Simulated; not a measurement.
# Relaxation around Hf on the Mg site in MgO

Hf on the Mg site in MgO, a crystal with space group Fm3̄m: charge state +1, in a supercell of 54 atoms whose total spin moment was set to 1 μB. The atoms were relaxed with r²SCAN.

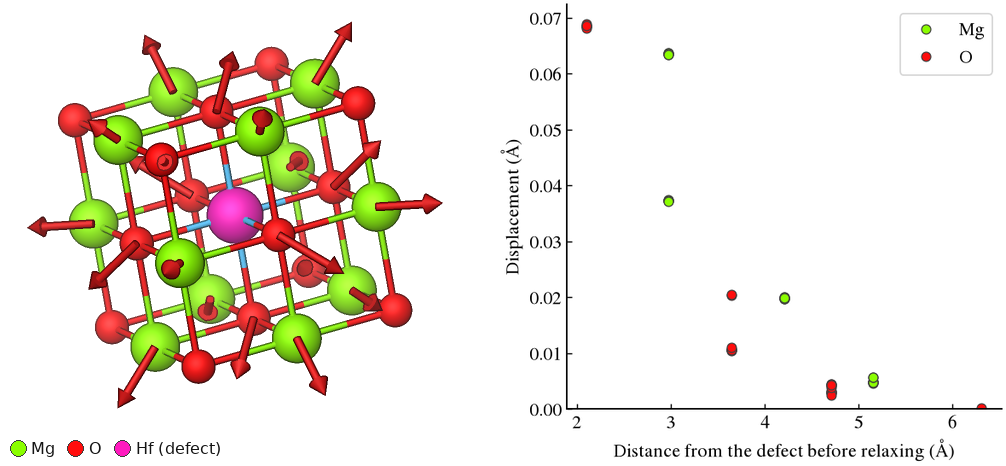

Left: the surroundings of the defect before relaxing, with arrows 22 times as long as the displacements. Right: how far each other atom moves.

The nearest neighbours of the Hf atom are six O. Their distance from it grows from 2.10 to 2.14 Å on average. Most of their motion is sideways. The largest displacement of another atom is 0.07 Å; beyond 4.5 Å, half the shortest distance between a defect and its periodic image, no atom moves by more than 0.01 Å.

Cost of the run (relaxation of atoms, r2SCAN, spin-polarised, HfMg26O27, 54 atoms, charge +1, k-mesh 1×1×1, cutoff 500 eV): 5.6 min of wall time on 4 threads of Intel Xeon Platinum 8175M at 2.50GHz (Skylake/Cascade Lake), shared host.
